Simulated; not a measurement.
**InGaAs₂: single-point calculation**

- system: InGaAs₂ (P-4m2, 4 atoms in the cell)
- method: DFT PBEsol, scalar-relativistic, plane waves, PAW, no spin polarisation

The structure derives from a Materials Project entry. It belongs to a series of runs on one base structure; here: ratio of the length along z to the lengths across it x 0.92, volume and fractional coordinates fixed. Figures and captions count atoms from 1; the log counts them from 0 in places.

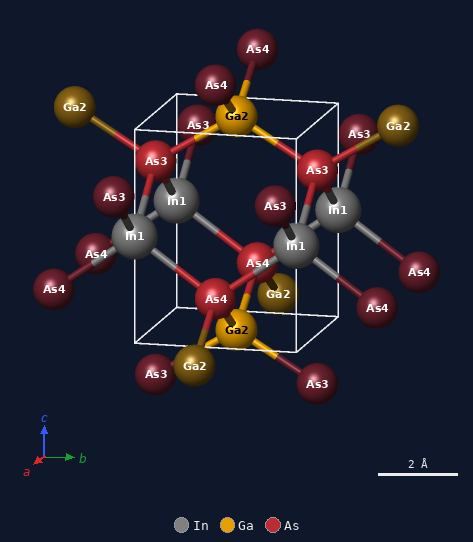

**Figure 1.** The input geometry (ball-and-stick view of the cell of the calculation, seen slightly off an axis; neighbours outside the cell are drawn fainter; atoms are numbered from 1 in the order of the input). An atom can appear more than once, as a periodic image. Near neighbours in the periodic cell (some may lie outside the picture): In has 4 As at 2.61 Å; Ga has 4 As at 2.49 Å; As has 2 Ga at 2.49 Å and 2 In at 2.61 Å.

## Input
```yaml
crystal:
  lattice:
    - [4.2609128797, 0.0, 0.0]
    - [0.0, 4.2609128797, 0.0]
    - [0.0, 0.0, 5.5847629175]
  atoms:
    - { symbol: In, position: [0.0, 0.0, 0.5] }
    - { symbol: Ga, position: [0.5, 0.5, 0.0] }
    - { symbol: As, position: [0.5, 0.0, 0.7697097069] }
    - { symbol: As, position: [0.0, 0.5, 0.2302902931] }
basis:
  ecutwfc: 420
kpoints:
  mp_grid: { grid: [14, 14, 10] }
hamiltonian:
  xc: pbesol
scf:
  occupations: { method: gaussian, width: 0.15 }
output:
  forces: true
  stress: true
  eigenvalues: true
  write_density: true
  write_potential: true
  elf: true
  volumetric_format: npy
```

Run as:
```bash
dft run input.yaml --threads 1 --pin off --max-ram 2560MiB --backend cpu --events-out ev --progress --plain --runs-dir out
```

## What the program printed
```
Engine: dft, x86_64-unknown-linux-gnu
Pseudopotentials: kind: paw
Pseudopotential: In, paw, valence charge 13, recommended cutoff 420 eV (normal), In.paw
Pseudopotential: Ga, paw, valence charge 13, recommended cutoff 420 eV (normal), Ga.paw
Pseudopotential: As, paw, valence charge 15, recommended cutoff 420 eV (normal), As.paw
Functional definition: PBEsol
  exchange = pbesol_x
  correlation = pbesol_c
Crystal: 4 atoms, lattice volume = 101.393 Å³
Basis set: ecut = 420 eV, 2003 PW (Γ), exchange–correlation on 60×60×80 points (8 copies of the dense FFT grid, shifted against one another)
Bands: 34, of which v1, the nominal top of the filled ones, is band 28 counted from 1 (27 counted from 0)
Symmetry: 8 space group operations
Space group: P-4m2 (ITA 115), of the structure as read, at distance tolerance 4.7e-5 Å
k-points: 216 of 1960 (time reversal used)
Non-local potential: In, projectors of the file, l = 0: 2, l = 1: 2, l = 2: 2, l = 3: 2
Non-local potential: Ga, projectors of the file, l = 0: 2, l = 1: 2, l = 2: 3, l = 3: 1
Non-local potential: As, projectors of the file, l = 0: 2, l = 1: 2, l = 2: 3, l = 3: 1
PAW form: soft (Blöchl's): semilocal exchange-correlation on the pseudo side does not see the compensation charge
PAW frozen core: In, regenerated for the run's functional, and the local potential with it (the file was generated under x = pbe(κ = 0.804, μ = 0.2195149727645171), c = pbe(β = 0.06672455060314922))
PAW frozen core: Ga, regenerated for the run's functional, and the local potential with it (the file was generated under x = pbe(κ = 0.804, μ = 0.2195149727645171), c = pbe(β = 0.06672455060314922))
PAW frozen core: As, regenerated for the run's functional, and the local potential with it (the file was generated under x = pbe(κ = 0.804, μ = 0.2195149727645171), c = pbe(β = 0.06672455060314922))
PAW one-centre angular grid: In, 590 points (default); XC on 64 Gauss nodes
PAW one-centre angular grid: Ga, 590 points (default); XC on 64 Gauss nodes
PAW one-centre angular grid: As, 590 points (default); XC on 64 Gauss nodes
Initial density: superposition of atomic densities (neutral atoms: chi_scale 0, normalization atom), corrected by the library's trained network
Initial wavefunctions: pseudopotential atomic-orbital guess
Functional: x = pbesol(κ = 0.804, μ = 0.12345679012345678), c = pbesol(β = 0.046)
SCF iter   1: F=—  HF=-18895.560043 eV  |F-HF|=—  |Δ(HF+E_count)|=         —  Δρ=3.78e-3  dr2=2.37e-2  ethr=1.77e-3  ⟨swp⟩=5.8  Hψ=29083  notcnv=0
preconditioner: auto → Resta (q_TF=auto, 2.471 Å⁻¹)  ε∞=3.4  [insulator: Δε(μ)=0.396 eV  Ē_g=14.153 eV  σ=0.150 eV  W_gap=0.85  n_scr=28 (ndim 8)  ℏωp=22.1 eV  f_vac=0.093  D(μ)=0.02/eV (n_scr^D=0)  ε∞_Penn≈3.4]
SCF iter   2: F=—  HF=-18895.551338 eV  |F-HF|=—  |Δ(HF+E_count)|=   8.70e-3  Δρ=1.83e-3  dr2=5.14e-3  ethr=4.24e-5  ⟨swp⟩=2.1  Hψ=14889  notcnv=0
SCF iter   3: F=—  HF=-18895.550349 eV  |F-HF|=—  |Δ(HF+E_count)|=   9.89e-4  Δρ=5.31e-4  dr2=4.37e-4  ethr=9.17e-6  ⟨swp⟩=2.1  Hψ=10226  notcnv=0  defer=2
SCF iter   4: F=—  HF=-18895.550363 eV  |F-HF|=—  |Δ(HF+E_count)|=   1.42e-5  Δρ=2.51e-4  dr2=9.38e-5  ethr=7.80e-7  ⟨swp⟩=2.0  Hψ=10863  notcnv=0  defer=2
SCF iter   5: F=—  HF=-18895.550394 eV  |F-HF|=—  |Δ(HF+E_count)|=   3.07e-5  Δρ=1.20e-4  dr2=1.74e-5  ethr=1.67e-7  ⟨swp⟩=2.0  Hψ=10830  notcnv=0  defer=2
SCF iter   6: F=—  HF=-18895.550406 eV  |F-HF|=—  |Δ(HF+E_count)|=   1.18e-5  Δρ=3.04e-5  dr2=9.81e-7  ethr=3.10e-8  ⟨swp⟩=2.0  Hψ=10864  notcnv=0  defer=2
SCF iter   7: F=-18895.550408 eV  HF=-18895.550408 eV  |F-HF|=5.52e-8  |Δ(HF+E_count)|=   1.60e-6  Δρ=8.68e-6  dr2=6.12e-8  ethr=1.79e-10  ⟨swp⟩=10.6  Hψ=53163  notcnv=0
SCF 1 converged in 7 iterations: F = -18895.550408 eV  dr2 = 6.12e-8
  greatest PAW one-centre occupation: 0.999 electrons in one spin orbital (limit 2), on the As atom at site 2 (counted from 0), in its partial waves of l = 2
SCF converged after 7 iterations
Free energy (F): -18895.550408 eV
Harris-Foulkes:  -18895.550408 eV  (|F-HF|=5.52e-8)
Internal energy: -18895.550168 eV  (E = F + TS)
E sigma→0 (E₀):  -18895.550288 eV
Entropy (-TS):   -0.000240 eV (-0.060 meV/atom)
Fermi energy:    7.897371 eV
--- Per-component energies (eV) ---
  E_band       = -638.592049
  E_kinetic    = 565.861734
  E_local      = -7252.053526  (includes V_loc(G=0)·N_el)
  E_nonlocal   = -542.046797
  E_hartree    = 3579.610548
  E_xc         = -438.885487
  E_vxc        = -315.925437  (∫ρ·V_xc dr)
  E_paw        = -9620.551437  (= ΣΔE_a)
  E_vpaw       = -253.639039  (= ΣTr[D̂ρ^β])
  E_aug_tail   = -0.000073  (compensation charges beyond the density's cutoff)
  E_ewald      = -5190.516867
  E_core_change = 3.031738  (= ΣΔE_core)
  E_smearing   = -0.000240  (= −TS)
  E_closure    = -0.000000  (closes the sum)
  Σ components = -18895.550408   (vs F -18895.550408, Δ=0.00e0)
--- Forces (eV/Å), atoms counted from 1 ---
  atom   1  In     0.00000000     0.00000000     0.00000000
  atom   2  Ga     0.00000000     0.00000000     0.00000000
  atom   3  As    -0.00000000     0.00000000     0.04633454
  atom   4  As    -0.00000000     0.00000000    -0.04633454
  max |Σ_I F_I| component: 7.81e-17 eV/Å
--- Stress (GPa, compression-positive) ---
       -1.139388       0.000000      -0.000000
        0.000000      -1.139388       0.000000
       -0.000000       0.000000       1.991654
  P = ⅓ Tr σ = -0.0957 GPa (-0.957 kbar)
--- Band table (eV; the first three rows and the last of 216) ---
  k-point 0: bands = ["-27.3452", "-27.3446", "-27.3399", "-27.3399", "-27.3341", "-27.3333", "-27.3333", "-27.3331", "-27.3265", "-27.3262", "-7.1241", "-7.0636", "-7.0636", "-7.0393", "-6.9866", "-6.6458", "-6.5152", "-6.5152", "-6.4487", "-6.4129", "-4.4838", "-2.1013", "1.7663", "4.9287", "4.9287", "7.5541", "7.6559", "7.6559", "7.7879", "9.0767", "9.1269", "11.4778", "11.6450", "11.6450"]
  k-point 1: bands = ["-27.3452", "-27.3446", "-27.3399", "-27.3399", "-27.3340", "-27.3333", "-27.3333", "-27.3331", "-27.3265", "-27.3262", "-7.1234", "-7.0635", "-7.0635", "-7.0392", "-6.9866", "-6.6486", "-6.5155", "-6.5155", "-6.4484", "-6.4130", "-4.4442", "-2.2012", "1.8987", "4.9696", "4.9696", "6.9077", "7.5416", "7.5416", "8.3964", "8.9111", "9.4402", "11.3158", "11.7910", "11.7910"]
  k-point 2: bands = ["-27.3451", "-27.3447", "-27.3399", "-27.3399", "-27.3340", "-27.3333", "-27.3333", "-27.3332", "-27.3265", "-27.3262", "-7.1216", "-7.0632", "-7.0632", "-7.0390", "-6.9866", "-6.6558", "-6.5165", "-6.5165", "-6.4476", "-6.4130", "-4.3278", "-2.4610", "2.2565", "5.0897", "5.0897", "6.1565", "7.2483", "7.2483", "8.8516", "9.0131", "9.9271", "10.9550", "12.1809", "12.1809"]
  k-point 215: bands = ["-27.3440", "-27.3440", "-27.3407", "-27.3396", "-27.3339", "-27.3338", "-27.3338", "-27.3333", "-27.3259", "-27.3259", "-7.1107", "-7.1107", "-7.0316", "-7.0235", "-7.0005", "-6.6158", "-6.6158", "-6.4696", "-6.4502", "-6.4179", "-2.2755", "-2.2755", "1.0033", "2.0694", "4.4525", "4.6352", "4.6683", "4.6683", "12.4766", "12.5518", "12.5956", "12.5956", "13.4580", "13.4580"]
```

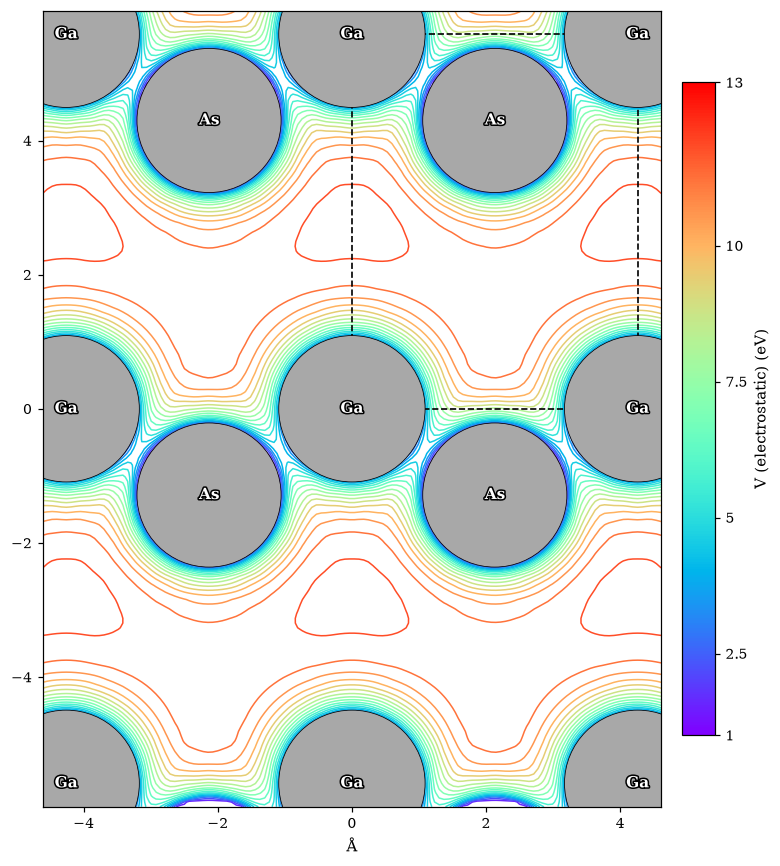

**Figure 2.** Electrostatic potential energy of an electron on the (100) plane of the conventional cell. Grey discs, where drawn, cover atomic cores. Outside the cores the potential energy rises away from the atoms and is highest about 2.6 Å from the nearest atoms; outside the discs it spans about 10 eV, and its zero is arbitrary. In a PAW calculation such maps are meaningful between the atoms, not at the nuclei.

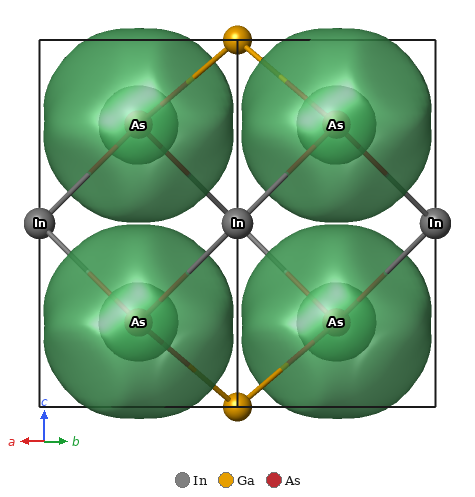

**Figure 3.** Isosurface of the ELF at 0.5 (green), seen along [110]. Core shells and regions of very low density are left out. Sticks mark near contacts. The outline is the cell set on symmetry axes. Profiles from the grid: Ga–As (2.49 Å): the ELF peaks at about 0.75 between the atoms, which marks localised, shared-pair bonding. In–As (2.61 Å): the ELF peaks at about 0.75 between the atoms, which marks a covalent bond.

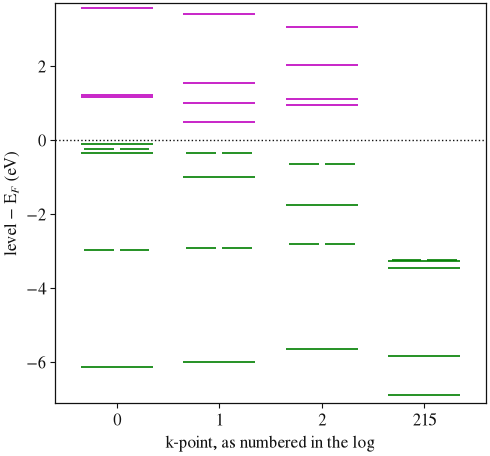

**Figure 4.** Kohn–Sham levels near the Fermi level (dotted) at the few k-points that the log prints; levels within 0.02 eV of each other stand side by side. The system is metallic on the full mesh.

## Results in brief

- outcome: converged
- space group (tolerance 0.01 Å): P-4m2 (115)
- electrons treated: 56
- free energy: −18895.5504 eV
- Fermi energy: 7.897 eV
- gap on the k-point mesh: 0.06 eV by band count, under the smearing
- pressure: −0.10 GPa
- largest force (length of the vector): 0.046 eV/Å
- hardware: 1 thread of Intel Xeon @ 2.50GHz (Skylake/Cascade Lake), 189 GiB of memory available, shared host
- wall time: 2.7 min
- peak memory: 0.78 GiB
